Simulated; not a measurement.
# The platinum atom (triplet): from Hartree-Fock to the top rungs, def2-TZVP, part 2 of 2

Gaussian basis; def2-TZVP, core rule «outside noble gas», up to 4 orbitals frozen. Earlier steps stand in the parts before.

**7. CCSDT(Q) on UHF**

File in.yaml:

```yaml
crystal:
  periodic: [false, false, false]
  atoms:
    - {symbol: Pt, position_ang: [0.000000, 0.000000, 0.000000]}
basis:
  gaussian: {orbitals: def2-TZVP}
magnetization: {spin_polarized: true, initial_magnetization: 2}
correlation: {method: ccsdt_q, electrons: outside_noble_gas}
```

The run is started by

```sh
> dft run in.yaml --threads 1 --pin off --events-out ev --progress --plain --max-ram 2393MiB
```

Standard output:

```text
Functional definition: HF
  name "HF"
  cite "Fock, Z. Phys. 61, 126 (1930) doi:10.1007/BF01340294"
  parent pbe
  exchange = exact_x
  correlation = 0
362 factors; integrals over basis functions are off by at most 2.0e-8 eV
mean field evaluation 1: about -3221.0501 eV, gradient 1.4e1 eV
mean field evaluation 2: about -3221.0521 eV, gradient 1.4e1 eV
mean field evaluation 4: about -3221.7418 eV, gradient 1.0e0 eV
mean field evaluation 8: about -3221.7626 eV, gradient 1.4e-2 eV
mean field evaluation 16: about -3221.3885 eV, gradient 1.2e0 eV
mean field evaluation 32: about -3221.7623 eV, gradient 4.4e-2 eV
mean field evaluation 64: about -3217.0760 eV, gradient 2.8e1 eV
mean field evaluation 96: about -3221.1075 eV, gradient 1.4e-6 eV
mean field evaluation 128: about -3221.7626 eV, gradient 2.4e-6 eV
mean field evaluation 160: about -3220.5103 eV, gradient 3.4e0 eV
mean field evaluation 192: about -3221.7598 eV, gradient 7.2e-1 eV
mean field evaluation 224: about -3221.7588 eV, gradient 4.0e-1 eV
mean field evaluation 256: about -3221.7626 eV, gradient 3.5e-2 eV
mean field evaluation 288: about -3220.6420 eV, gradient 1.6e1 eV
mean field evaluation 320: about -3221.4185 eV, gradient 8.9e-3 eV
mean field evaluation 352: about -3221.4185 eV, gradient 1.8e-3 eV
mean field evaluation 384: about -3221.7597 eV, gradient 1.5e-1 eV
mean field evaluation 416: about -3220.1607 eV, gradient 2.1e-3 eV
mean field evaluation 448: about -3217.6245 eV, gradient 9.8e-1 eV
mean field evaluation 480: about -3217.0317 eV, gradient 9.2e-1 eV
mean field evaluation 512: about -3217.7980 eV, gradient 1.3e-3 eV
mean field evaluation 544: about -3221.4146 eV, gradient 1.5e-1 eV
mean field evaluation 576: about -3221.7626 eV, gradient 2.9e-3 eV
mean field evaluation 608: about -3221.7412 eV, gradient 1.0e0 eV
mean field evaluation 640: about -3221.7612 eV, gradient 1.8e-1 eV
mean field evaluation 672: about -3221.1044 eV, gradient 8.7e-1 eV
mean field evaluation 704: about -3221.4153 eV, gradient 7.4e-1 eV
mean field evaluation 736: about -3220.1754 eV, gradient 3.0e-1 eV
mean field evaluation 768: about -3221.4185 eV, gradient 6.8e-3 eV
mean field evaluation 800: about -3221.7626 eV, gradient 2.3e-2 eV
mean field evaluation 832: about -3221.1075 eV, gradient 1.6e-4 eV
mean field evaluation 864: about -3213.5219 eV, gradient 2.3e1 eV
mean field evaluation 896: about -3221.4185 eV, gradient 1.2e-2 eV
mean field evaluation 928: about -3221.4185 eV, gradient 1.6e-4 eV
mean field evaluation 960: about -3221.7615 eV, gradient 8.2e-2 eV
mean field evaluation 992: about -3217.0939 eV, gradient 1.7e-3 eV
mean field evaluation 1024: about -3216.5497 eV, gradient 9.1e-1 eV
mean field evaluation 1056: about -3217.0420 eV, gradient 4.3e-1 eV
mean field evaluation 1088: about -3217.0403 eV, gradient 4.3e-1 eV
mean field -3221.76263169 eV, -118.3975929255 hartree, gradient 4.4e-6 eV, S^2 2.003012; 20 other end points of the search recorded, 0 dependent functions left out
determinant -3221.76263169 eV, -118.3975929255 hartree, with singles and doubles -3227.89322313 eV, -118.6228880054 hartree
determinant -3221.75980151 eV, -118.3974889182 hartree, with singles and doubles -3227.88736526 eV, -118.6226727325 hartree
determinant -3221.41854786 eV, -118.3849480781 hartree, with singles and doubles -3227.48975504 eV, -118.6080608264 hartree
determinant -3221.37327258 eV, -118.3832842421 hartree, with singles and doubles -3227.62942896 eV, -118.6131937483 hartree
determinant -3221.10751669 eV, -118.3735178932 hartree, with singles and doubles -3227.28689344 eV, -118.6006058004 hartree
determinant -3220.16068981 eV, -118.3387226472 hartree, with singles and doubles -3226.51560949 eV, -118.5722616378 hartree
determinant -3221.76263169 eV, -118.3975929255 hartree, with singles and doubles -3227.89065115 eV, -118.6227934869 hartree
determinant -3221.75980151 eV, -118.3974889182 hartree, with singles and doubles -3227.88938972 eV, -118.6227471300 hartree
determinant -3221.41854786 eV, -118.3849480781 hartree, with singles and doubles -3227.48587914 eV, -118.6079183899 hartree
determinant -3221.37327258 eV, -118.3832842421 hartree, with singles and doubles -3227.86109524 eV, -118.6217073272 hartree
4 core orbitals not correlated: weight in the atoms' cores, before any rotation towards them, 1.000 or more for the frozen orbitals, at most 0.000 for the correlated occupied ones
reference -3221.76263169 eV, -118.3975929255 hartree; 6, 4 occupied and 30, 32 virtual orbitals, 362 factors
second order -6.28658980 eV of doubles, -0.00000000 eV of singles
cycle   1  -6.01119010 eV  change    2.8e-1 eV  update   6.1e-2
cycle   2  -6.17951096 eV  change   -1.7e-1 eV  update   2.9e-2
cycle   3  -6.25883192 eV  change   -7.9e-2 eV  update   1.2e-2
cycle   4  -6.25705456 eV  change    1.8e-3 eV  update   3.8e-3
cycle   5  -6.25480255 eV  change    2.3e-3 eV  update   1.7e-3
cycle   6  -6.25631637 eV  change   -1.5e-3 eV  update   7.6e-4
cycle   7  -6.25745953 eV  change   -1.1e-3 eV  update   3.2e-4
cycle   8  -6.25725572 eV  change    2.0e-4 eV  update   1.5e-4
cycle   9  -6.25703777 eV  change    2.2e-4 eV  update   8.6e-5
cycle  10  -6.25708178 eV  change   -4.4e-5 eV  update   6.7e-5
cycle  11  -6.25709056 eV  change   -8.8e-6 eV  update   6.3e-5
cycle  12  -6.25712558 eV  change   -3.5e-5 eV  update   5.5e-5
cycle  13  -6.25714003 eV  change   -1.4e-5 eV  update   4.3e-5
cycle  14  -6.25709363 eV  change    4.6e-5 eV  update   2.2e-5
cycle  15  -6.25710661 eV  change   -1.3e-5 eV  update   9.8e-6
cycle  16  -6.25710899 eV  change   -2.4e-6 eV  update   3.4e-6
cycle  17  -6.25711101 eV  change   -2.0e-6 eV  update   1.4e-6
cycle  18  -6.25711117 eV  change   -1.7e-7 eV  update   6.4e-7
perturbative correction -0.00717082 eV, -0.0002635229 hartree
Total energy: -3228.02691369 eV, -118.6278010428 hartree
```

It took 17 s on 1 thread of Arm Neoverse V1, shared host.

From the report: ⟨S²⟩ of the determinant 2.003 (pure triplet: 2.00); correlation -6.2643 eV; T1 0.012; largest double amplitude 0.03.

**8. CASSCF and MRCISD+Q, 10 electrons in 6 orbitals**

File in.yaml:

```yaml
crystal:
  periodic: [false, false, false]
  atoms:
    - {symbol: Pt, position_ang: [0.000000, 0.000000, 0.000000]}
basis:
  gaussian: {orbitals: def2-TZVP}
magnetization: {spin_polarized: false, initial_magnetization: 2}
correlation: {method: fic_mrcisd_q, electrons: outside_noble_gas, active_space: {window: {electrons: 10, orbitals: 6}, shells: [{species: Pt, l: s, shell: 6}, {species: Pt, l: d, shell: 5}]}}
```

Same command.

Standard output:

```text
Functional definition: HF
  name "HF"
  cite "Fock, Z. Phys. 61, 126 (1930) doi:10.1007/BF01340294"
  parent pbe
  exchange = exact_x
  correlation = 0
362 factors; integrals over basis functions are off by at most 2.0e-8 eV
mean field evaluation 1: about -3221.1926 eV, gradient 1.7e1 eV
mean field evaluation 2: about -3221.1926 eV, gradient 1.7e1 eV
mean field evaluation 4: about -3221.6905 eV, gradient 5.6e-1 eV
mean field evaluation 8: about -3221.6946 eV, gradient 3.0e-3 eV
mean field evaluation 16: about -3221.6960 eV, gradient 7.1e-1 eV
mean field evaluation 32: about -3221.6931 eV, gradient 3.8e-1 eV
mean field evaluation 64: about -3221.2791 eV, gradient 1.2e0 eV
mean field evaluation 96: about -3221.5010 eV, gradient 8.9e0 eV
mean field evaluation 128: about -3221.4522 eV, gradient 1.4e0 eV
mean field evaluation 160: about -3221.2803 eV, gradient 1.1e0 eV
mean field evaluation 192: about -3221.6931 eV, gradient 3.1e-1 eV
mean field evaluation 224: about -3221.6983 eV, gradient 2.1e-2 eV
mean field evaluation 256: about -3221.6983 eV, gradient 3.2e-6 eV
mean field -3221.69834284 eV, -118.3952303540 hartree, gradient 8.0e-6 eV, S^2 2.000000; 16 other end points of the search recorded, 0 dependent functions left out
reference -3221.69834284 eV, -118.3952303540 hartree; 10, 8 occupied and 30, 32 virtual orbitals, 362 factors
state -3221.69834284 eV, -118.3952303540 hartree
contracted CI cycle   1: correlation 0.00000000 eV, 0.0000000000 hartree, residual 2.50e1 eV
contracted CI cycle   2: correlation -5.73011102 eV, -0.2105776959 hartree, residual 2.16e0 eV
contracted CI cycle   3: correlation -5.81494333 eV, -0.2136952258 hartree, residual 5.25e-1 eV
contracted CI cycle   4: correlation -5.81993223 eV, -0.2138785646 hartree, residual 1.41e-1 eV
contracted CI cycle   5: correlation -5.82030600 eV, -0.2138923003 hartree, residual 4.34e-2 eV
contracted CI cycle   6: correlation -5.82033685 eV, -0.2138934339 hartree, residual 1.06e-2 eV
contracted CI cycle   7: correlation -5.82033881 eV, -0.2138935062 hartree, residual 2.39e-3 eV
contracted CI cycle   8: correlation -5.82033889 eV, -0.2138935091 hartree, residual 5.59e-4 eV
state -3221.69834284 eV, -118.3952303540 hartree; corrected -3227.90243956 eV, -118.6232267028 hartree
Total energy: -3227.90243956 eV, -118.6232267028 hartree
Checks for a lower state left out: starts, orbital_swaps
```

Wall time 1.4 s (1 thread of Arm Neoverse V1, shared host).

From the report: 20 determinants; active occupations 2.00, 2.00, 2.00, 2.00, 1.00, 1.00.

**9. CASSCF and MRCISD+Q(relaxed), 10 electrons in 6 orbitals**

File in.yaml:

```yaml
crystal:
  periodic: [false, false, false]
  atoms:
    - {symbol: Pt, position_ang: [0.000000, 0.000000, 0.000000]}
basis:
  gaussian: {orbitals: def2-TZVP}
magnetization: {spin_polarized: false, initial_magnetization: 2}
correlation: {method: fic_mrcisd_q_relaxed, electrons: outside_noble_gas, active_space: {window: {electrons: 10, orbitals: 6}, shells: [{species: Pt, l: s, shell: 6}, {species: Pt, l: d, shell: 5}]}}
```

Same command.

Standard output:

```text
Functional definition: HF
  name "HF"
  cite "Fock, Z. Phys. 61, 126 (1930) doi:10.1007/BF01340294"
  parent pbe
  exchange = exact_x
  correlation = 0
362 factors; integrals over basis functions are off by at most 2.0e-8 eV
mean field evaluation 1: about -3221.1926 eV, gradient 1.7e1 eV
mean field evaluation 2: about -3221.1926 eV, gradient 1.7e1 eV
mean field evaluation 4: about -3221.6905 eV, gradient 5.6e-1 eV
mean field evaluation 8: about -3221.6946 eV, gradient 3.0e-3 eV
mean field evaluation 16: about -3221.6960 eV, gradient 7.1e-1 eV
mean field evaluation 32: about -3221.6931 eV, gradient 3.8e-1 eV
mean field evaluation 64: about -3221.2791 eV, gradient 1.2e0 eV
mean field evaluation 96: about -3221.5010 eV, gradient 8.9e0 eV
mean field evaluation 128: about -3221.4522 eV, gradient 1.4e0 eV
mean field evaluation 160: about -3221.2803 eV, gradient 1.1e0 eV
mean field evaluation 192: about -3221.6931 eV, gradient 3.1e-1 eV
mean field evaluation 224: about -3221.6983 eV, gradient 2.1e-2 eV
mean field evaluation 256: about -3221.6983 eV, gradient 3.2e-6 eV
mean field -3221.69834284 eV, -118.3952303540 hartree, gradient 8.0e-6 eV, S^2 2.000000; 16 other end points of the search recorded, 0 dependent functions left out
reference -3221.69834284 eV, -118.3952303540 hartree; 10, 8 occupied and 30, 32 virtual orbitals, 362 factors
state -3221.69834284 eV, -118.3952303540 hartree
contracted CI cycle   1: correlation 0.00000000 eV, 0.0000000000 hartree, residual 2.50e1 eV
contracted CI cycle   2: correlation -5.73011102 eV, -0.2105776959 hartree, residual 2.16e0 eV
contracted CI cycle   3: correlation -5.81494333 eV, -0.2136952258 hartree, residual 5.25e-1 eV
contracted CI cycle   4: correlation -5.81993223 eV, -0.2138785646 hartree, residual 1.41e-1 eV
contracted CI cycle   5: correlation -5.82030600 eV, -0.2138923003 hartree, residual 4.34e-2 eV
contracted CI cycle   6: correlation -5.82033685 eV, -0.2138934339 hartree, residual 1.06e-2 eV
contracted CI cycle   7: correlation -5.82033881 eV, -0.2138935062 hartree, residual 2.39e-3 eV
contracted CI cycle   8: correlation -5.82033889 eV, -0.2138935091 hartree, residual 5.59e-4 eV
state -3221.69834284 eV, -118.3952303540 hartree; corrected -3227.90243956 eV, -118.6232267028 hartree
Total energy: -3227.90243956 eV, -118.6232267028 hartree
Checks for a lower state left out: starts, orbital_swaps
```

It took 1.5 s on 1 thread of Arm Neoverse V1, shared host.

From the report: 20 determinants; active occupations 2.00, 2.00, 2.00, 2.00, 1.00, 1.00.

**10. CASSCF and NEVPT4(SD), 10 electrons in 6 orbitals**

File in.yaml:

```yaml
crystal:
  periodic: [false, false, false]
  atoms:
    - {symbol: Pt, position_ang: [0.000000, 0.000000, 0.000000]}
basis:
  gaussian: {orbitals: def2-TZVP}
magnetization: {spin_polarized: false, initial_magnetization: 2}
correlation: {method: fic_nevpt4_sd, electrons: outside_noble_gas, active_space: {window: {electrons: 10, orbitals: 6}, shells: [{species: Pt, l: s, shell: 6}, {species: Pt, l: d, shell: 5}]}}
```

Launched as before.

Standard output:

```text
Functional definition: HF
  name "HF"
  cite "Fock, Z. Phys. 61, 126 (1930) doi:10.1007/BF01340294"
  parent pbe
  exchange = exact_x
  correlation = 0
362 factors; integrals over basis functions are off by at most 2.0e-8 eV
mean field evaluation 1: about -3221.1926 eV, gradient 1.7e1 eV
mean field evaluation 2: about -3221.1926 eV, gradient 1.7e1 eV
mean field evaluation 4: about -3221.6905 eV, gradient 5.6e-1 eV
mean field evaluation 8: about -3221.6946 eV, gradient 3.0e-3 eV
mean field evaluation 16: about -3221.6960 eV, gradient 7.1e-1 eV
mean field evaluation 32: about -3221.6931 eV, gradient 3.8e-1 eV
mean field evaluation 64: about -3221.2791 eV, gradient 1.2e0 eV
mean field evaluation 96: about -3221.5010 eV, gradient 8.9e0 eV
mean field evaluation 128: about -3221.4522 eV, gradient 1.4e0 eV
mean field evaluation 160: about -3221.2803 eV, gradient 1.1e0 eV
mean field evaluation 192: about -3221.6931 eV, gradient 3.1e-1 eV
mean field evaluation 224: about -3221.6983 eV, gradient 2.1e-2 eV
mean field evaluation 256: about -3221.6983 eV, gradient 3.2e-6 eV
mean field -3221.69834284 eV, -118.3952303540 hartree, gradient 8.0e-6 eV, S^2 2.000000; 16 other end points of the search recorded, 0 dependent functions left out
reference -3221.69834284 eV, -118.3952303540 hartree; 10, 8 occupied and 30, 32 virtual orbitals, 362 factors
state -3221.69834284 eV, -118.3952303540 hartree
state -3221.69834284 eV, -118.3952303540 hartree; corrected -3227.85802925 eV, -118.6215946540 hartree
Total energy: -3227.85802925 eV, -118.6215946540 hartree
Checks for a lower state left out: starts, orbital_swaps
```

Wall time 1.4 s (1 thread of Arm Neoverse V1, shared host).

From the report: 20 determinants; active occupations 2.00, 2.00, 2.00, 2.00, 1.00, 1.00.

**11. CASSCF and NEVPT2, 10 electrons in 6 orbitals**

File in.yaml:

```yaml
crystal:
  periodic: [false, false, false]
  atoms:
    - {symbol: Pt, position_ang: [0.000000, 0.000000, 0.000000]}
basis:
  gaussian: {orbitals: def2-TZVP}
magnetization: {spin_polarized: false, initial_magnetization: 2}
correlation: {method: sc_nevpt2, electrons: outside_noble_gas, active_space: {window: {electrons: 10, orbitals: 6}, shells: [{species: Pt, l: s, shell: 6}, {species: Pt, l: d, shell: 5}]}}
```

Same command.

Standard output:

```text
Functional definition: HF
  name "HF"
  cite "Fock, Z. Phys. 61, 126 (1930) doi:10.1007/BF01340294"
  parent pbe
  exchange = exact_x
  correlation = 0
362 factors; integrals over basis functions are off by at most 2.0e-8 eV
mean field evaluation 1: about -3221.1926 eV, gradient 1.7e1 eV
mean field evaluation 2: about -3221.1926 eV, gradient 1.7e1 eV
mean field evaluation 4: about -3221.6905 eV, gradient 5.6e-1 eV
mean field evaluation 8: about -3221.6946 eV, gradient 3.0e-3 eV
mean field evaluation 16: about -3221.6960 eV, gradient 7.1e-1 eV
mean field evaluation 32: about -3221.6931 eV, gradient 3.8e-1 eV
mean field evaluation 64: about -3221.2791 eV, gradient 1.2e0 eV
mean field evaluation 96: about -3221.5010 eV, gradient 8.9e0 eV
mean field evaluation 128: about -3221.4522 eV, gradient 1.4e0 eV
mean field evaluation 160: about -3221.2803 eV, gradient 1.1e0 eV
mean field evaluation 192: about -3221.6931 eV, gradient 3.1e-1 eV
mean field evaluation 224: about -3221.6983 eV, gradient 2.1e-2 eV
mean field evaluation 256: about -3221.6983 eV, gradient 3.2e-6 eV
mean field -3221.69834284 eV, -118.3952303540 hartree, gradient 8.0e-6 eV, S^2 2.000000; 16 other end points of the search recorded, 0 dependent functions left out
reference -3221.69834284 eV, -118.3952303540 hartree; 10, 8 occupied and 30, 32 virtual orbitals, 362 factors
state -3221.69834284 eV, -118.3952303540 hartree
state -3221.69834284 eV, -118.3952303540 hartree; corrected -3227.15307095 eV, -118.5956879146 hartree
Total energy: -3227.15307095 eV, -118.5956879146 hartree
Checks for a lower state left out: starts, orbital_swaps
```

It took 1.1 s on 1 thread of Arm Neoverse V1, shared host.

From the report: 20 determinants; active occupations 2.00, 2.00, 2.00, 2.00, 1.00, 1.00.

**12. Natural occupations**

Natural occupations of the CASSCF valence state about the gap (report; correlated orbitals 1 to 6): 2.000, 2.000, 2.000, 2.000, 1.000, 1.000. The count of effectively unpaired electrons, Σ n²(2 − n)², is 2.00; a single determinant of this spin has 2.

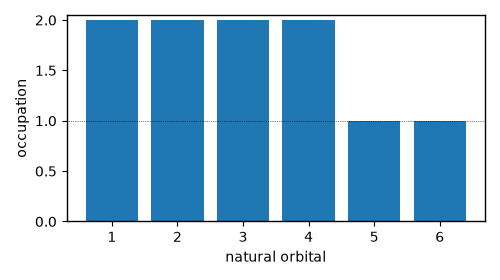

Natural occupations of the CASSCF valence state.

**13. Misses and costs**

No level here is safe as a reference; RCCSDT(Q) serves as a yardstick only. Rows without a time come out of other runs: HF, MP2 and CCSD of CCSD(T), CCSDT of CCSDT(Q), CASSCF and MRCISD of the multireference runs.

Differences are taken before rounding.

```tsv
method	energy from the lowest RHF (kcal/mol)	from RCCSDT(Q) (kcal/mol)	time
RHF	0.00	+144.82	
UHF	-1.48	+143.34	
RMP2	-145.42	-0.60	
UMP2	-146.45	-1.64	
CISD	-134.45	+10.37	2.1 s
RCCSD	-141.66	+3.16	
UCCSD	-142.80	+2.02	
RCCSD(T)	-144.50	+0.32	4.6 s
UCCSD(T)	-145.61	-0.80	4.8 s
RCCSDT	-144.66	+0.16	
UCCSDT	-145.77	-0.96	
RCCSDT(Q)	-144.82	0	17 s
UCCSDT(Q)	-145.94	-1.12	17 s
CASSCF valence	0.00	+144.82	
NEVPT2 valence	-125.79	+19.03	1.1 s
NEVPT4(SD) valence	-142.05	+2.77	1.4 s
MRCISD valence	-134.22	+10.60	
MRCISD+Q valence	-143.07	+1.75	1.4 s
MRCISD+Q(relaxed) valence	-143.07	+1.75	1.5 s
```

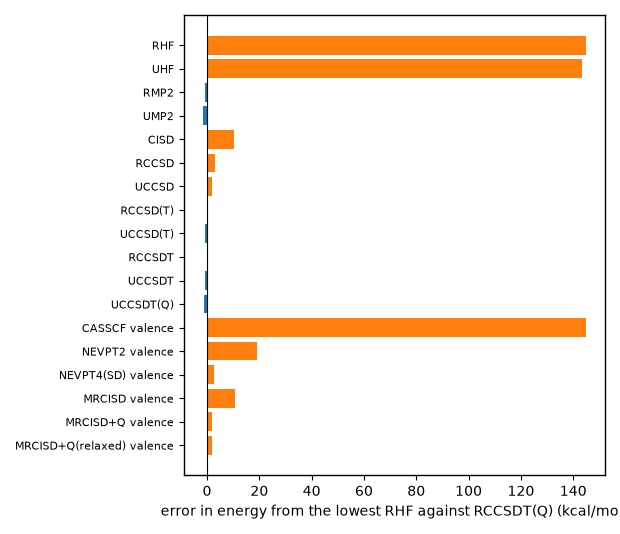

Error of each method against RCCSDT(Q).

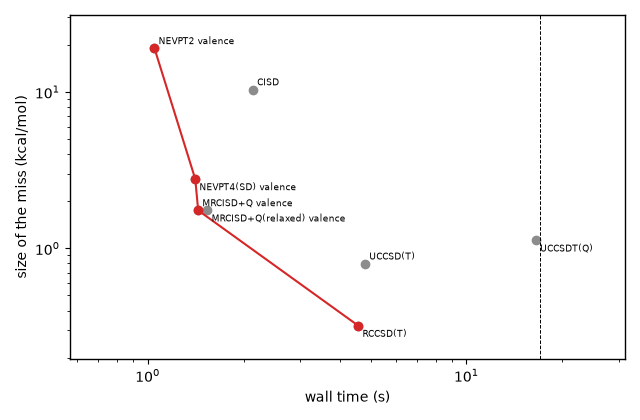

Miss against cost. Red marks the levels that no quicker level drawn beats (of those quicker than the yardstick), and the dashed line is the time of RCCSDT(Q). Times are from a shared host.

**14. Outcome**

This closing draws on all 2 parts.

| quantity | value |
| --- | --- |
| RCCSDT(Q) below the RHF energy | -6.2799 eV |
| RMP2 from RCCSDT(Q) | -0.60 kcal/mol |
| UMP2 from RCCSDT(Q) | -1.64 kcal/mol |
| RCCSD from RCCSDT(Q) | +3.16 kcal/mol |
| RCCSD(T) from RCCSDT(Q) | +0.32 kcal/mol |
| UCCSD(T) from RCCSDT(Q) | -0.80 kcal/mol |
| UCCSDT(Q) from RCCSDT(Q) | -1.12 kcal/mol |
| NEVPT2 valence from RCCSDT(Q) | +19.03 kcal/mol |
| NEVPT4(SD) valence from RCCSDT(Q) | +2.77 kcal/mol |
| MRCISD+Q valence from RCCSDT(Q) | +1.75 kcal/mol |
| T1 diagnostic | 0.013 |
| effectively unpaired electrons | 2.00 |

In words: RCCSD(T) misses by +0.32 kcal/mol, 0.2 % of the correlation energy. CCSD(T) misses by +0.32 kcal/mol on the restricted determinant and by -0.80 kcal/mol on the unrestricted one; the two need not hold the same state or core. One determinant dominates.
